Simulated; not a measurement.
# Ti2C: energy landscapes, part 3 of 3

Aim: for Ti2C, break the symmetry and see whether a relaxation comes back and disturb the structure and relax it again.

DFT PBEsol, scalar-relativistic, plane waves, PAW. Earlier steps stand in the parts before.

## (8) Relaxation of the disturbed structure

File input.yaml:

```yaml
crystal:
  lattice:
    - [1.5991161727, 0.9089776114, 4.7956308934]
    - [-1.5234374262, 0.781927778, 4.7948868424]
    - [-0.07218901, -1.7243412997, 4.8014326864]
  atoms:
    - { symbol: Ti, position: [0.2457809957, 0.2466247624, 0.2472402807] }
    - { symbol: Ti, position: [0.7529543081, 0.7537005985, 0.7537036007] }
    - { symbol: C, position: [0.5012646962, 0.4996746391, 0.4990561186] }
basis:
  ecutwfc: 420
kpoints:
  mp_grid: { grid: [12, 12, 12] }
hamiltonian:
  xc: pbesol
scf:
  occupations: { method: gaussian, width: 0.15 }
output:
  forces: true
  stress: true
  eigenvalues: true
relax:
  adjacent_minimum: "off"
  f_tol: 0.01
  max_steps: 80
  cell: { stress_tol: 0.1 }
```

Run with:

```console
$ dft run input.yaml --threads 1 --pin off --max-ram 2560MiB --backend cpu --events-out ev --progress --plain --runs-dir out
```

The program printed:

```text
Warning: RAYON_NUM_THREADS=1 ignored (pool sized by the plan → 1); use --threads N
basis.fft_grid_basis auto: the FFT boxes are laid along the combinations [[1, 0, -1], [0, 1, -1], [0, 1, 0]] of the cell's own vectors, 3.119, 2.896 and 5.091 Å long. The dense box has 24×20×36 points. Along the cell's own vectors, as sized, it would have 36×36×36, 2.70 times as many. basis.fft_grid_basis: typed keeps the cell's own vectors: state it where this run's energies or levels are differenced outside the engine with another run's, or held beside a run that keeps those vectors.
[... 7 set-up lines as earlier in the session ...]
Crystal: 3 atoms, lattice volume = 38.428 Å³
Basis set: ecut = 420 eV, 753 PW (Γ), FFT grids on a1−a3, a2−a3, a2, exchange–correlation on 48×40×72 points (8 copies of the dense FFT grid, shifted against one another)
Bands: 18, of which v1, the nominal top of the filled ones, is band 14 counted from 1 (13 counted from 0)
[... 2 set-up lines as earlier in the session ...]
k-points: 868 of 1728 (time reversal used)
[... 10 set-up lines as earlier in the session ...]
SCF iter   1: F=—  HF=-5196.462545 eV  |F-HF|=—  |Δ(HF+E_count)|=         —  Δρ=9.08e-3  dr2=2.29e-2  ethr=1.77e-3  ⟨swp⟩=4.0  Hψ=64210  notcnv=0
preconditioner: auto → Kerker (q_TF=auto, 2.588 Å⁻¹)  [metal: Δε(μ)=0.002 eV  Ē_g=5.462 eV  σ=0.150 eV  W_gap=0.01  n_scr=10 (ndim 8)  ℏωp=20.8 eV  f_vac=0.000  D(μ)=1.93/eV (n_scr^D=22)]
SCF iter   2: F=—  HF=-5196.456327 eV  |F-HF|=—  |Δ(HF+E_count)|=   6.22e-3  Δρ=4.72e-3  dr2=8.00e-3  ethr=8.18e-5  ⟨swp⟩=1.0  Hψ=22594  notcnv=0
SCF iter   3: F=—  HF=-5196.454240 eV  |F-HF|=—  |Δ(HF+E_count)|=   2.09e-3  Δρ=9.29e-4  dr2=6.53e-4  ethr=2.86e-5  ⟨swp⟩=2.0  Hψ=20188  notcnv=0
SCF iter   4: F=—  HF=-5196.454124 eV  |F-HF|=—  |Δ(HF+E_count)|=   1.16e-4  Δρ=3.34e-4  dr2=5.72e-5  ethr=2.33e-6  ⟨swp⟩=2.0  Hψ=20724  notcnv=0
SCF iter   5: F=—  HF=-5196.454112 eV  |F-HF|=—  |Δ(HF+E_count)|=   1.21e-5  Δρ=7.68e-5  dr2=3.29e-6  ethr=2.04e-7  ⟨swp⟩=2.0  Hψ=21047  notcnv=0
SCF iter   6: F=—  HF=-5196.454112 eV  |F-HF|=—  |Δ(HF+E_count)|=   4.63e-7  Δρ=1.96e-5  dr2=1.40e-7  ethr=1.18e-8  ⟨swp⟩=2.0  Hψ=20083  notcnv=0
SCF iter   7: F=-5196.454112 eV  HF=-5196.454112 eV  |F-HF|=7.41e-9  |Δ(HF+E_count)|=   2.95e-8  Δρ=6.43e-6  dr2=1.55e-8  ethr=3.57e-10  ⟨swp⟩=4.1  Hψ=48214  notcnv=0
SCF 1 converged in 7 iterations: F = -5196.454112 eV  dr2 = 1.55e-8
relax step   1: F+E_penalty+E_count = -5196.45411150 eV  Δ(F+E_penalty+E_count) = +0.000e0 eV  max|allowed force component| = 3.350e-1 eV/Å  Δτ_max = 0.0000 Å  P = +0.534 GPa  Ω = 38.428 Å³  (7 SCF iters, dr2 threshold 1.00e-7 eV, accepted)
Crystal: 3 atoms, lattice volume = 38.619 Å³
Basis set: ecut = 420 eV, 741 PW (Γ), FFT grids on a1−a3, a2−a3, a2, exchange–correlation on 48×40×72 points (8 copies of the dense FFT grid, shifted against one another)
[... 2 set-up lines as earlier in the session ...]
iter 1 solved again at ethr=7.72e-5 eV; its pass at ethr=3.10e-3 eV (dr2=2.16e-2 eV) is discarded
SCF iter   1: F=—  HF=-5196.604686 eV  |F-HF|=—  |Δ(HF+E_count)|=         —  Δρ=7.46e-3  dr2=2.21e-2  ethr=7.72e-5  ⟨swp⟩=1.1  Hψ=108174  notcnv=0
preconditioner: auto → Kerker (q_TF=auto, 2.586 Å⁻¹)  [metal: Δε(μ)=0.004 eV  Ē_g=5.466 eV  σ=0.150 eV  W_gap=0.02  n_scr=14 (ndim 8)  ℏωp=20.7 eV  f_vac=0.000  D(μ)=1.75/eV (n_scr^D=16)]
SCF iter   2: F=—  HF=-5196.600074 eV  |F-HF|=—  |Δ(HF+E_count)|=   4.61e-3  Δρ=4.20e-3  dr2=8.11e-3  ethr=7.72e-5  ⟨swp⟩=1.0  Hψ=15624  notcnv=0
SCF iter   3: F=—  HF=-5196.597444 eV  |F-HF|=—  |Δ(HF+E_count)|=   2.63e-3  Δρ=7.02e-4  dr2=3.34e-4  ethr=2.90e-5  ⟨swp⟩=2.0  Hψ=20142  notcnv=0
SCF iter   4: F=—  HF=-5196.597362 eV  |F-HF|=—  |Δ(HF+E_count)|=   8.22e-5  Δρ=2.49e-4  dr2=2.36e-5  ethr=1.19e-6  ⟨swp⟩=2.0  Hψ=20277  notcnv=0
SCF iter   5: F=—  HF=-5196.597356 eV  |F-HF|=—  |Δ(HF+E_count)|=   6.15e-6  Δρ=6.75e-5  dr2=1.97e-6  ethr=8.44e-8  ⟨swp⟩=2.0  Hψ=20825  notcnv=0
SCF iter   6: F=-5196.597355 eV  HF=-5196.597355 eV  |F-HF|=3.89e-8  |Δ(HF+E_count)|=   3.87e-7  Δρ=1.42e-5  dr2=7.36e-8  ethr=1.07e-9  ⟨swp⟩=6.0  Hψ=81938  notcnv=0
SCF 2 converged in 6 iterations: F = -5196.597355 eV  dr2 = 7.36e-8
relax step   2: F+E_penalty+E_count = -5196.59735541 eV  Δ(F+E_penalty+E_count) = -1.432e-1 eV  max|allowed force component| = 3.033e-1 eV/Å  Δτ_max = 0.0166 Å  P = -0.243 GPa  Ω = 38.619 Å³  energy of the carried Pulay correction = -1.669e-4 eV  (6 SCF iters, dr2 threshold 3.00e-7 eV, accepted)
Crystal: 3 atoms, lattice volume = 38.525 Å³
Basis set: ecut = 420 eV, 739 PW (Γ), FFT grids on a1−a3, a2−a3, a2, exchange–correlation on 48×40×72 points (8 copies of the dense FFT grid, shifted against one another)
iter 1 solved again at ethr=6.81e-6 eV; its pass at ethr=3.10e-3 eV (dr2=1.91e-3 eV) is discarded
SCF iter   1: F=—  HF=-5196.611547 eV  |F-HF|=—  |Δ(HF+E_count)|=         —  Δρ=2.70e-3  dr2=1.90e-3  ethr=6.81e-6  ⟨swp⟩=2.0  Hψ=106550  notcnv=0
preconditioner: auto → Kerker (q_TF=auto, 2.587 Å⁻¹)  [metal: Δε(μ)=0.002 eV  Ē_g=5.458 eV  σ=0.150 eV  W_gap=0.01  n_scr=14 (ndim 8)  ℏωp=20.7 eV  f_vac=0.000  D(μ)=1.79/eV (n_scr^D=16)]
SCF iter   2: F=—  HF=-5196.611058 eV  |F-HF|=—  |Δ(HF+E_count)|=   4.89e-4  Δρ=1.49e-3  dr2=6.38e-4  ethr=6.77e-6  ⟨swp⟩=1.0  Hψ=15624  notcnv=0
SCF iter   3: F=—  HF=-5196.610819 eV  |F-HF|=—  |Δ(HF+E_count)|=   2.39e-4  Δρ=1.87e-4  dr2=1.35e-5  ethr=2.28e-6  ⟨swp⟩=2.0  Hψ=19015  notcnv=0
SCF iter   4: F=—  HF=-5196.610815 eV  |F-HF|=—  |Δ(HF+E_count)|=   3.41e-6  Δρ=6.59e-5  dr2=1.22e-6  ethr=4.83e-8  ⟨swp⟩=2.2  Hψ=22721  notcnv=0
iter 5 did not close the SCF: its close was put off for the readings that it lacked (scf_convergence_deferred on its scf_iter line)
SCF iter   5: F=-5196.610815 eV  HF=-5196.610815 eV  |F-HF|=9.53e-8  |Δ(HF+E_count)|=   1.98e-7  Δρ=1.68e-5  dr2=1.35e-7  ethr=4.34e-9  ⟨swp⟩=2.4  Hψ=23037  notcnv=0
SCF iter   6: F=-5196.610815 eV  HF=-5196.610815 eV  |F-HF|=3.28e-9  |Δ(HF+E_count)|=   3.17e-8  Δρ=3.80e-6  dr2=6.11e-9  ethr=4.83e-10  ⟨swp⟩=2.4  Hψ=58982  notcnv=0
SCF 3 converged in 6 iterations: F = -5196.610815 eV  dr2 = 6.11e-9
relax step   3: F+E_penalty+E_count = -5196.61081509 eV  Δ(F+E_penalty+E_count) = -1.346e-2 eV  max|allowed force component| = 1.026e-1 eV/Å  Δτ_max = 0.0016 Å  P = +0.075 GPa  Ω = 38.525 Å³  energy of the carried Pulay correction = -8.493e-5 eV  (6 SCF iters, dr2 threshold 3.00e-7 eV, accepted)
[... 11 lines left out ...]
relax step   4: F+E_penalty+E_count = -5196.61405208 eV  Δ(F+E_penalty+E_count) = -3.237e-3 eV  max|allowed force component| = 1.741e-2 eV/Å  Δτ_max = 0.0112 Å  P = -0.150 GPa  Ω = 38.540 Å³  energy of the carried Pulay correction = -9.831e-5 eV  (6 SCF iters, dr2 threshold 3.00e-7 eV, accepted)
[... 13 lines left out ...]
relax step   5: F+E_penalty+E_count = -5196.61409589 eV  Δ(F+E_penalty+E_count) = -4.381e-5 eV  max|allowed force component| = 6.636e-4 eV/Å  Δτ_max = 0.0014 Å  P = -0.004 GPa  Ω = 38.522 Å³  energy of the carried Pulay correction = -8.259e-5 eV  (6 SCF iters, dr2 threshold 1.07e-7 eV, accepted)
[... 12 lines left out ...]
relax step   6: F+E_penalty+E_count = -5196.61536939 eV  Δ(F+E_penalty+E_count) = -1.273e-3 eV  max|allowed force component| = 4.344e-4 eV/Å  Δτ_max = 0.0000 Å  P = +0.052 GPa  Ω = 38.522 Å³  stress off target by 1.90e-1 GPa  SCF on the basis re-selected at this cell (its energy is not comparable with the rows above)  (6 SCF iters)
[... 13 lines left out ...]
relax step   7: F+E_penalty+E_count = -5196.61537280 eV  Δ(F+E_penalty+E_count) = -3.415e-6 eV  max|allowed force component| = 8.580e-4 eV/Å  Δτ_max = 0.0007 Å  P = -0.011 GPa  Ω = 38.538 Å³  energy of the carried Pulay correction = -1.363e-5 eV  (6 SCF iters, dr2 threshold 9.00e-8 eV, accepted)
iter 1 solved again at ethr=6.16e-9 eV; its pass at ethr=3.10e-3 eV (dr2=1.73e-6 eV) is discarded
SCF iter   1: F=—  HF=-5196.615385 eV  |F-HF|=—  |Δ(HF+E_count)|=         —  Δρ=2.96e-5  dr2=7.18e-9  ethr=6.16e-9  ⟨swp⟩=2.7  Hψ=106257  notcnv=0
preconditioner: auto → Kerker (q_TF=auto, 2.587 Å⁻¹)  [metal: Δε(μ)=0.006 eV  Ē_g=5.453 eV  σ=0.150 eV  W_gap=0.02  n_scr=14 (ndim 8)  ℏωp=20.7 eV  f_vac=0.000  D(μ)=1.80/eV (n_scr^D=16)]
SCF iter   2: F=—  HF=-5196.615385 eV  |F-HF|=—  |Δ(HF+E_count)|=   5.25e-8  Δρ=1.50e-5  dr2=1.84e-9  ethr=2.56e-11  ⟨swp⟩=2.3  Hψ=26380  notcnv=0
iter 3 did not close the SCF: its close was put off for the readings that it lacked (scf_convergence_deferred on its scf_iter line)
SCF iter   3: F=-5196.615385 eV  HF=-5196.615385 eV  |F-HF|=9.09e-12  |Δ(HF+E_count)|=   8.09e-9  Δρ=2.08e-7  dr2=8.26e-12  ethr=6.58e-12  ⟨swp⟩=1.0  Hψ=15624  notcnv=0
iter 4 did not close the SCF: its close was put off for the readings that it lacked (scf_convergence_deferred on its scf_iter line)
SCF iter   4: F=-5196.615385 eV  HF=-5196.615385 eV  |F-HF|=0.00e0  |Δ(HF+E_count)|=  3.64e-12  Δρ=6.27e-8  dr2=4.41e-13  ethr=1.00e-12  ⟨swp⟩=1.0  Hψ=15624  notcnv=0
iter 5 did not close the SCF: its close was put off for the readings that it lacked (scf_convergence_deferred on its scf_iter line)
SCF iter   5: F=-5196.615385 eV  HF=-5196.615385 eV  |F-HF|=0.00e0  |Δ(HF+E_count)|=  1.82e-12  Δρ=2.03e-8  dr2=7.85e-14  ethr=1.00e-12  ⟨swp⟩=1.0  Hψ=15624  notcnv=0
iter 6 did not close the SCF: its close was put off for the readings that it lacked (scf_convergence_deferred on its scf_iter line)
SCF iter   6: F=-5196.615385 eV  HF=-5196.615385 eV  |F-HF|=1.82e-12  |Δ(HF+E_count)|=  1.82e-12  Δρ=4.71e-9  dr2=9.09e-15  ethr=1.00e-12  ⟨swp⟩=1.0  Hψ=15624  notcnv=0
SCF iter   7: F=-5196.615385 eV  HF=-5196.615385 eV  |F-HF|=2.73e-12  |Δ(HF+E_count)|=  9.09e-13  Δρ=1.20e-9  dr2=7.12e-16  ethr=1.00e-12  ⟨swp⟩=1.0  Hψ=34720  notcnv=0
SCF 8 converged in 7 iterations: F = -5196.615385 eV  dr2 = 7.12e-16
relax step   8: F+E_penalty+E_count = -5196.61538468 eV  Δ(F+E_penalty+E_count) = -1.188e-5 eV  max|allowed force component| = 8.632e-4 eV/Å  Δτ_max = 0.0000 Å  P = -0.011 GPa  Ω = 38.538 Å³  stress off target by 1.38e-2 GPa  SCF on the basis re-selected at this cell (its energy is not comparable with the rows above)  (7 SCF iters)
basis re-selected at this cell: Δ(F+E_penalty+E_count) = -1.188e-5 eV, ΔP = -0.000 GPa vs the last step (what re-selecting the basis moved, of the pressure what is left beyond the Pulay correction that the steps carried, after the strain that the cell walked since its last selection, with what the two solves' SCF thresholds leave and, on support functions, any second-order correction that the steps lacked; it is no measure of the basis error at this ecutwfc). This SCF's stress stands 1.38e-2 GPa from its target on what of the cell is left free (relax.cell.stress_tol is 1.00e-1 GPa) and its largest allowed force component is 8.63e-4 eV/Å (relax.f_tol is 1.00e-2 eV/Å): within both
SCF converged after 7 iterations
Free energy (F): -5196.615385 eV
Harris-Foulkes:  -5196.615385 eV  (|F-HF|=2.73e-12)
Internal energy: -5196.595145 eV  (E = F + TS)
E sigma→0 (E₀):  -5196.605265 eV
Entropy (-TS):   -0.020240 eV (-6.747 meV/atom)
Fermi energy:    13.579506 eV
--- Per-component energies (eV) ---
  E_band       = -282.966905
  E_kinetic    = 636.228327
  E_local      = -1734.663600  (includes V_loc(G=0)·N_el)
  E_nonlocal   = 42.681429
  E_hartree    = 712.017363
  E_xc         = -243.514794
  E_vxc        = -305.558009  (∫ρ·V_xc dr)
  E_paw        = -2138.956040  (= ΣΔE_a)
  E_vpaw       = -345.690047  (= ΣTr[D̂ρ^β])
  E_aug_tail   = 0.000270  (compensation charges beyond the density's cutoff)
  E_ewald      = -2470.687969
  E_core_change = 0.299869  (= ΣΔE_core)
  E_smearing   = -0.020240  (= −TS)
  E_closure    = 0.000000  (closes the sum)
  Σ components = -5196.615385   (vs F -5196.615385, Δ=0.00e0)
--- Forces (eV/Å), atoms counted from 1 ---
  atom   1  Ti     0.00002112     0.00000322     0.00085488
  atom   2  Ti    -0.00001418     0.00000085    -0.00086317
  atom   3  C     -0.00000693    -0.00000407     0.00000829
  max |Σ_I F_I| component: 1.19e-10 eV/Å
--- Stress (GPa, compression-positive) ---
       -0.011583      -0.001818      -0.001835
       -0.001818      -0.009100      -0.000072
       -0.001835      -0.000072      -0.011394
  P = ⅓ Tr σ = -0.0107 GPa (-0.107 kbar)
--- Band table (eV; the first three rows and the last of 868) ---
  k-point 0: bands = ["-42.8247", "-42.7106", "-19.5478", "-18.9821", "-18.9821", "-18.9237", "-18.8993", "-18.8993", "2.1854", "8.6364", "11.0010", "11.0012", "11.5806", "14.0854", "14.0857", "14.6015", "15.5933", "15.5936"]
  k-point 1: bands = ["-42.8194", "-42.7092", "-19.5346", "-19.0085", "-18.9880", "-18.9288", "-18.9251", "-18.9051", "2.2868", "8.7680", "10.5831", "11.0279", "11.8946", "13.9617", "14.1630", "14.6516", "15.3182", "15.6116"]
  k-point 2: bands = ["-42.8047", "-42.7055", "-19.4969", "-19.0782", "-19.0042", "-18.9956", "-18.9458", "-18.9209", "2.5641", "9.1339", "10.0172", "11.0866", "12.1269", "13.6244", "14.3838", "14.6993", "14.8967", "15.7157"]
  k-point 867: bands = ["-42.7922", "-42.7436", "-19.3500", "-19.1331", "-18.9554", "-18.9554", "-18.9264", "-18.9264", "2.4694", "7.8454", "11.1605", "11.1608", "12.7087", "13.6932", "14.4660", "14.4664", "15.4209", "15.4211"]
--- Relaxed structure (6 steps of the walk, 6 accepted, 2 SCFs on fresh bases) ---
  F+E_penalty+E_count = -5196.61538468 eV   max|allowed force component| = 8.632e-4 eV/Å   (the final SCF, on the basis selected at the relaxed cell)
  cell:  # Å, volume = 38.5375 Å³
    - [1.5266780380397713, 0.8813795342107045, 4.773986514151134]
    - [-1.5264176839214894, 0.8813389504471557, 4.773908614297585]
    - [9.56566106561454e-5, -1.7626678157838707, 4.77393684158034]
  atoms:
    - { symbol: Ti, position: [0.24576402001785627, 0.24580009583920517, 0.24578823357086999] }
    - { symbol: Ti, position: [0.7542358906427994, 0.7541999942414954, 0.7542118579909073] }
    - { symbol: C, position: [0.5000000893393443, 0.4999999099192995, 0.4999999084382228] }
```

It took 11 min on 1 thread of Arm Neoverse V1, shared host; peak memory 0.91 GiB.

Relaxation path:

```csv
step,E - E(step 1) (eV/cell),largest force component (eV/Å),pressure (GPa),volume (Å³)
1,0.0000,0.3350,0.53,38.43
2,-0.1432,0.3033,-0.24,38.62
3,-0.1567,0.1026,0.08,38.52
4,-0.1599,0.0174,-0.15,38.54
5,-0.1600,0.0007,0.00,38.52
6,-0.1613,0.0004,0.05,38.52
7,-0.1613,0.0009,-0.01,38.54
8,-0.1613,0.0009,-0.01,38.54
```

Step 1 is the start. Steps 6, 8 each repeat the geometry before them on a plane-wave basis chosen anew, so the energy can jump there without any move.

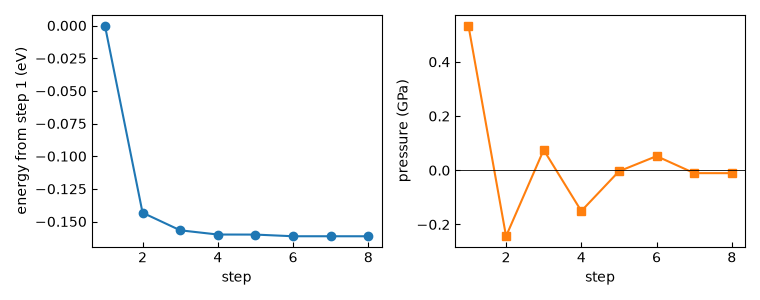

Energy and pressure along the relaxation.

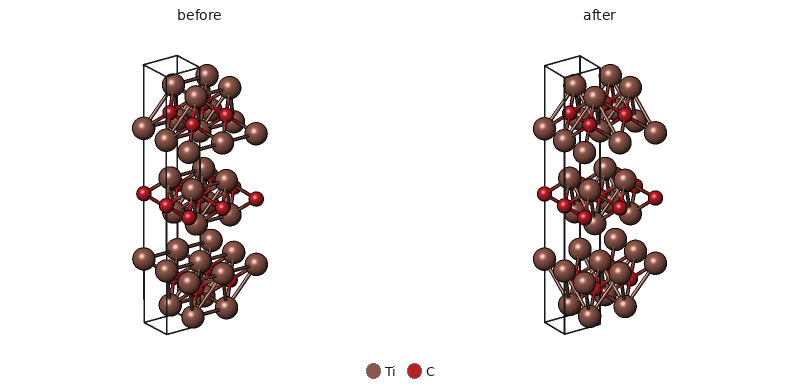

The structure before (left) and after (right) the relaxation, drawn at the same scale.

|  | before | after | change |
| --- | --- | --- | --- |
| a (Å) | 5.136 | 5.089 | -0.9 % |
| b (Å) | 5.091 | 5.089 | -0.1 % |
| c (Å) | 5.102 | 5.089 | -0.3 % |
| α (°) | 33.01 | 34.91 | +5.8 % |
| β (°) | 35.47 | 34.91 | -1.6 % |
| γ (°) | 35.58 | 34.91 | -1.9 % |
| volume (Å³/atom) | 12.81 | 12.85 | +0.3 % |
| shortest distance (Å) | 2.063 | 2.095 | +1.6 % |
| space group (0.01 Å) | P1 | R-3m | changed |

## (9) The disturbance

Cell sheared at random, sigma 0.1, atoms nudged by 0.01 Å. Displacements in the unstrained cell, with the mean shift removed:

| atom | ux (Å) | uy (Å) | uz (Å) |
| --- | --- | --- | --- |
| Ti1 | 0.008 | -0.010 | 0.002 |
| Ti2 | -0.005 | 0.006 | 0.001 |
| C3 | -0.003 | 0.004 | -0.003 |

Strain (xx, yy, zz, yz, xz, xy; engineering shear): (0.1304, -0.1140, -0.0164, 0.1808, -0.1095, -0.0950).

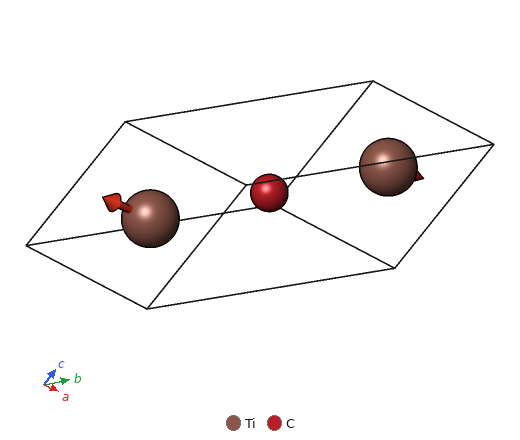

The displacements as arrows, enlarged. Each atom of the cell is drawn once.

## (10) The disturbed cell, one point

File input.yaml:

```yaml
crystal:
  lattice:
    - [1.4221927527, 1.1397005846, 4.6903013937]
    - [-2.0287084784, 1.2847730593, 4.8574882385]
    - [-0.1776214144, -1.1302981091, 4.5349300373]
  atoms:
    - { symbol: Ti, position: [0.2466689239, 0.24157422, 0.2496904991] }
    - { symbol: Ti, position: [0.7537935165, 0.7569497681, 0.7519843378] }
    - { symbol: C, position: [0.4995375596, 0.5014760119, 0.498325163] }
basis:
  ecutwfc: 420
kpoints:
  mp_grid: { grid: [12, 12, 12] }
hamiltonian:
  xc: pbesol
scf:
  occupations: { method: gaussian, width: 0.15 }
output:
  forces: true
  stress: true
  eigenvalues: true
  write_density: true
  write_potential: true
  elf: true
  volumetric_format: npy
```

Run with:

```console
$ dft run input.yaml --threads 1 --pin off --max-ram 2560MiB --backend cpu --events-out ev --progress --plain --runs-dir out
```

The program printed:

```text
Warning: RAYON_NUM_THREADS=1 ignored (pool sized by the plan → 1); use --threads N
basis.fft_grid_basis auto: the FFT boxes are laid along the combinations [[1, -1, 0], [1, 0, 0], [-1, 0, 1]] of the cell's own vectors, 3.458, 5.032 and 2.781 Å long. The dense box has 24×36×20 points. Along the cell's own vectors, as sized, it would have 36×40×32, 2.67 times as many. basis.fft_grid_basis: typed keeps the cell's own vectors: state it where this run's energies or levels are differenced outside the engine with another run's, or held beside a run that keeps those vectors. Those combinations have planes normal to reciprocal vector 3, as the cell's own vectors have. Each planar average written beside output.write_density, output.write_potential has a row for each plane of the box: 20. The volumetric files lie along those combinations, not along the cell's own vectors: a cube or XSF file states them, and fields.json those of NumPy files.
[... 7 set-up lines as earlier in the session ...]
Crystal: 3 atoms, lattice volume = 37.422 Å³
Basis set: ecut = 420 eV, 731 PW (Γ), FFT grids on a1−a2, a1, −a1+a3, exchange–correlation on 48×72×40 points (8 copies of the dense FFT grid, shifted against one another)
Bands: 18, of which v1, the nominal top of the filled ones, is band 14 counted from 1 (13 counted from 0)
[... 1 set-up line as earlier in the session ...]
Space group: P1 (ITA 1), of the structure as read, at distance tolerance 3.3e-5 Å
k-points: 868 of 1728 (time reversal used)
[... 10 set-up lines as earlier in the session ...]
SCF iter   1: F=—  HF=-5194.250019 eV  |F-HF|=—  |Δ(HF+E_count)|=         —  Δρ=9.77e-3  dr2=2.73e-2  ethr=1.77e-3  ⟨swp⟩=4.1  Hψ=64288  notcnv=0
preconditioner: auto → Kerker (q_TF=auto, 2.600 Å⁻¹)  [metal: Δε(μ)=0.002 eV  Ē_g=5.525 eV  σ=0.150 eV  W_gap=0.01  n_scr=12 (ndim 8)  ℏωp=21.0 eV  f_vac=0.000  D(μ)=2.58/eV (n_scr^D=28)]
SCF iter   2: F=—  HF=-5194.244772 eV  |F-HF|=—  |Δ(HF+E_count)|=   5.25e-3  Δρ=5.12e-3  dr2=8.20e-3  ethr=9.74e-5  ⟨swp⟩=1.0  Hψ=22568  notcnv=0
SCF iter   3: F=—  HF=-5194.243345 eV  |F-HF|=—  |Δ(HF+E_count)|=   1.43e-3  Δρ=9.93e-4  dr2=3.97e-4  ethr=2.93e-5  ⟨swp⟩=2.2  Hψ=20534  notcnv=0
SCF iter   4: F=—  HF=-5194.243284 eV  |F-HF|=—  |Δ(HF+E_count)|=   6.03e-5  Δρ=2.55e-4  dr2=2.50e-5  ethr=1.42e-6  ⟨swp⟩=2.1  Hψ=20713  notcnv=0
SCF iter   5: F=—  HF=-5194.243275 eV  |F-HF|=—  |Δ(HF+E_count)|=   9.49e-6  Δρ=6.69e-5  dr2=1.55e-6  ethr=8.94e-8  ⟨swp⟩=2.0  Hψ=20892  notcnv=0
```

It took 79 s on 1 thread of Arm Neoverse V1, shared host.

It was stopped at the time limit.

## (11) Summary of results

What follows sums up all 3 parts. Changes of volume or cell count from the first structure of part 1.

| quantity | value |
| --- | --- |
| cost of the disturbance (symmetry broken, then relaxed, step 3) | 8.3 meV/atom |
| end of the relaxation, from the reference (symmetry broken, then relaxed, step 3) | -0.0 meV/atom |
| final space group (symmetry broken, then relaxed, step 3) | R-3m (tolerance 0.05 Å; reference R-3m) |
| volume change (symmetry broken, then relaxed, step 3) | +0.03 % |
| cost of the disturbance (symmetry broken, then relaxed, step 6) | 53.8 meV/atom |
| end of the relaxation, from the reference (symmetry broken, then relaxed, step 6) | -0.0 meV/atom |
| final space group (symmetry broken, then relaxed, step 6) | R-3m (tolerance 0.05 Å; reference R-3m) |
| volume change (symmetry broken, then relaxed, step 6) | +0.04 % |

**Reading.** Symmetry broken, then relaxed, step 3: it comes back to the reference (within 1.5 meV/atom), so the structure resists this disturbance. Symmetry broken, then relaxed, step 6: it comes back to the reference (within 1.5 meV/atom), so the structure resists this disturbance. Test of stability by relaxation, step 9: this part did not finish, so it gives no result.
